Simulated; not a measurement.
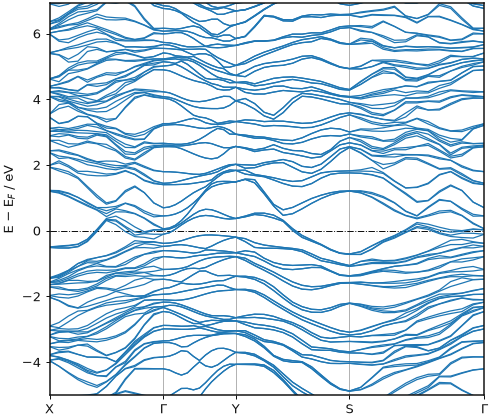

Band structure. Energies are counted from the Fermi level.

System: a (010) slab cut from P2W (Cmc2_1), of composition P5W2 (not the bulk's), ended by P planes, 14 atoms in the cell.

Computed with an electronic-structure code: DFT PBE, spin-orbit coupling, plane waves, PAW, 11×7×1 k mesh, Gaussian smearing of 0.1 eV.

**Is there a gap at the Fermi level?**

A metal: 4 spinor bands cross the Fermi level along this path (the two partners of a degenerate pair count as two).

**Which levels at Y lie nearest to the Fermi level?**

At Y the nearest levels lie 0.20 eV below and 0.37 eV above the Fermi level.

**On which lines of the path do bands cross the Fermi level?**

Bands cross the Fermi level on every line of the path.

Cost: the PBE single point with spin-orbit coupling behind this (14 atoms in its input) needed 37 min of wall time on 2 threads of Arm Neoverse V1, with a peak memory of 4.3 GiB. The host was shared with other jobs. The program was a development build.
